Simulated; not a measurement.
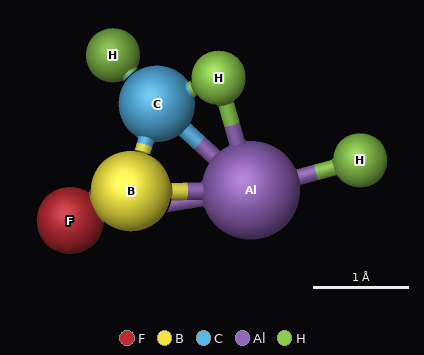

Figure 1. The structure (ball-and-stick view, seen on its broad side). Sticks mark near contacts. Bond lengths as drawn: Al–B 1.28 Å, Al–C 1.34 Å, Al–F 1.93 Å, Al–H 1.19 to 1.25 Å, B–C 0.99 Å, B–F 0.73 Å and C–H 0.73 to 0.75 Å.

# CH₃AlBF: single-point calculation

The run: single-point calculation of CH₃AlBF. Method and program: RKS B97/cc-pVTZ.

Some settings of this run were made unusual or wrong on purpose. The geometry was changed on purpose from one at this level: PBE0-D4/def2-TZVP.

## The input
```yaml
crystal:
  periodic: [false, false, false]
  atoms:
    - {symbol: F, position_ang: [-0.490779, -1.178881, 0.690927]}
    - {symbol: B, position_ang: [-0.217841, -0.721734, 0.197916]}
    - {symbol: C, position_ang: [0.300143, 0.101114, 0.396561]}
    - {symbol: Al, position_ang: [-0.481146, 0.161793, -0.695290]}
    - {symbol: H, position_ang: [0.614240, 0.480944, -0.173523]}
    - {symbol: H, position_ang: [0.576434, 0.264776, 1.056145]}
    - {symbol: H, position_ang: [-0.333067, 0.996740, -1.536844]}
basis:
  gaussian: {orbitals: cc-pVTZ, final_grid: {core_spheres: 8, valence_spheres: 7, degree: 23}}
hamiltonian: {xc: {name: B97}}
accuracy: high
output: {forces: true}
```

Run as:
```bash
dft run in.yaml --threads 2 --pin off --events-out ev --progress --plain --max-ram 4352MiB
```

## Log
```
Functional definition: B97
  name "B97"
  cite "Becke, J. Chem. Phys. 107, 8554 (1997) doi:10.1063/1.475007"
  parameter cx = 0.1943
  parameter cx0 = 0.8094
  parameter cx1 = 0.5073
  parameter cx2 = 0.7481
  parameter css0 = 0.1737
  parameter css1 = 2.3487
  parameter css2 = -2.4868
  parameter cos0 = 0.9454
  parameter cos1 = 0.7471
  parameter cos2 = -4.5961
  exchange = spin_sum(e_x_unif_s*poly(b97_u_x, cx0, cx1, cx2)) + cx*exact_x
  correlation = spin_sum(e_c_pw_same_spin*poly(b97_u_same, css0, css1, css2))
      + integral(e_c_pw_opposite_spin*poly(b97_u_opposite, cos0, cos1, cos2))
2659 factors; integrals over basis functions are off by at most 3.8e-9 eV
mean field evaluation 1: about -10962.3889 eV, gradient 1.5e2 eV
mean field evaluation 2: about -10837.5626 eV, gradient 2.4e2 eV
mean field evaluation 4: about -10997.9683 eV, gradient 1.7e1 eV
mean field evaluation 8: about -10998.9246 eV, gradient 1.7e0 eV
mean field evaluation 16: about -10998.9290 eV, gradient 3.2e-4 eV
mean field -10998.92897909 eV, -404.2031846398 hartree, gradient 6.0e-8 eV, S^2 0.000000; 0 other end points of the search recorded, 0 dependent functions left out
the calculation of the forces begins
reference -10998.92898147 eV, -404.2031847272 hartree; 18, 18 occupied and 148, 148 virtual orbitals, 2659 factors
Total energy: -10998.92898147 eV, -404.2031847272 hartree
Atom 0 at    -0.490779    -1.178881     0.690927 Å, force   -93.945639  -163.478981   165.818076 eV/Å
Atom 1 at    -0.217841    -0.721734     0.197916 Å, force    64.291887    79.734833  -143.784192 eV/Å
Atom 2 at     0.300143     0.101114     0.396561 Å, force    24.748554    31.108833    17.875635 eV/Å
Atom 3 at    -0.481146     0.161793    -0.695290 Å, force   -29.236894    17.581286   -45.020740 eV/Å
Atom 4 at     0.614240     0.480944    -0.173523 Å, force    18.417303    18.252095   -18.257053 eV/Å
Atom 5 at     0.576434     0.264776     1.056145 Å, force    14.160886     7.621413    32.262139 eV/Å
Atom 6 at    -0.333067     0.996740    -1.536844 Å, force     1.563904     9.180521    -8.893865 eV/Å
Dipole moment:     0.222814    -0.053295     0.599232 e Å
```

## Outcome

| quantity | value |
| --- | --- |
| outcome | converged |
| total energy | −10998.9290 eV |
| SCF solution under orbital rotations | stable |
| largest force (length of the vector) | 251.091 eV/Å |
| dipole moment | 3.08 D |
| hardware | 2 threads of Arm Neoverse V2, 23 GiB of memory available, shared host |
| wall time | 8.5 s (CPU time 16 s) |
| peak memory | 0.66 GiB |

The input was spoiled on purpose: squeeze. The run converged all the same; its numbers are those of the faulty input and shouldn't be used.
